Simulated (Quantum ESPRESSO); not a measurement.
# Neighbours in BaSn₅, shell by shell

BaSn₅, hexagonal, space group P6/mmm (No. 191); a = 5.394 Å and c = 7.071 Å. This is the relaxed structure, by PBE with D3(BJ) dispersion in Quantum ESPRESSO.

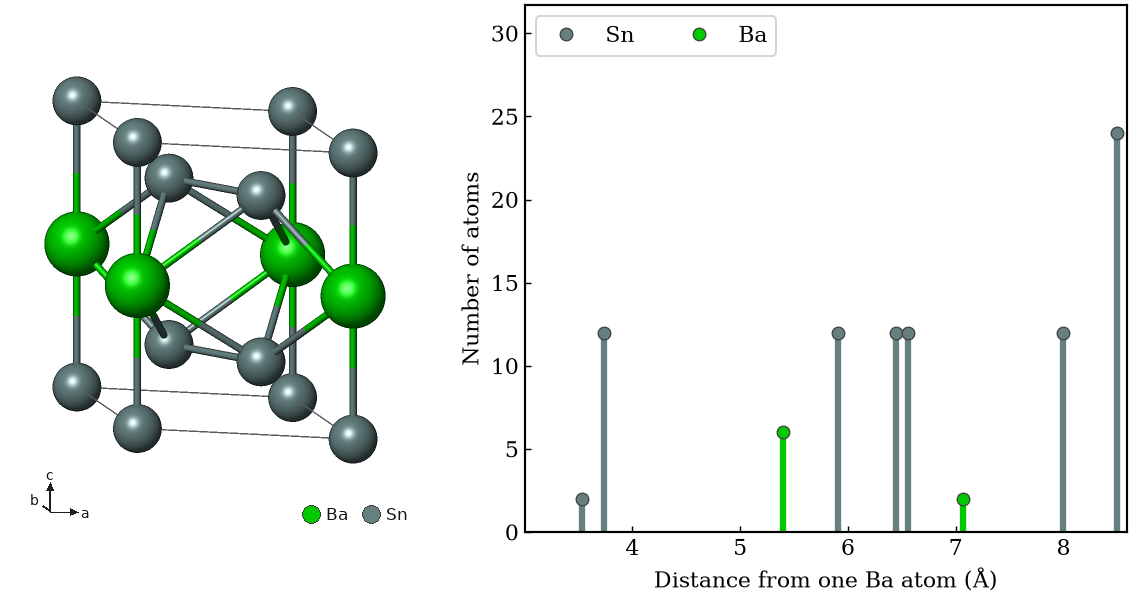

Counting outward from one Ba, the atoms come in shells: 2 Sn at 3.54 Å, 12 Sn at 3.73 Å, 6 Ba at 5.39 Å and 12 Sn at 5.90 Å. A pair distribution function has its peaks at these distances, each broadened by the atoms' motion. The nearest other Ba atoms lie 5.39 Å away, 1.53 times as far as the first shell.

| distance (Å) | element | atoms |
| --- | --- | --- |
| 3.536 | Sn | 2 |
| 3.732 | Sn | 12 |
| 5.394 | Ba | 6 |
| 5.903 | Sn | 12 |
| 6.450 | Sn | 12 |
| 6.560 | Sn | 12 |
| 7.071 | Ba | 2 |
| 7.997 | Sn | 12 |
| 8.493 | Sn | 24 |

The run (Quantum ESPRESSO's pw.x, cell relaxation, PBE+D3(BJ), BaSn5, 6 atoms, k-mesh 6×6×4, cutoff 979.6 eV) took 12 min on 4 MPI ranks of Arm Neoverse V1, shared host.

[This study's Quantum ESPRESSO runs used version 7.5.]
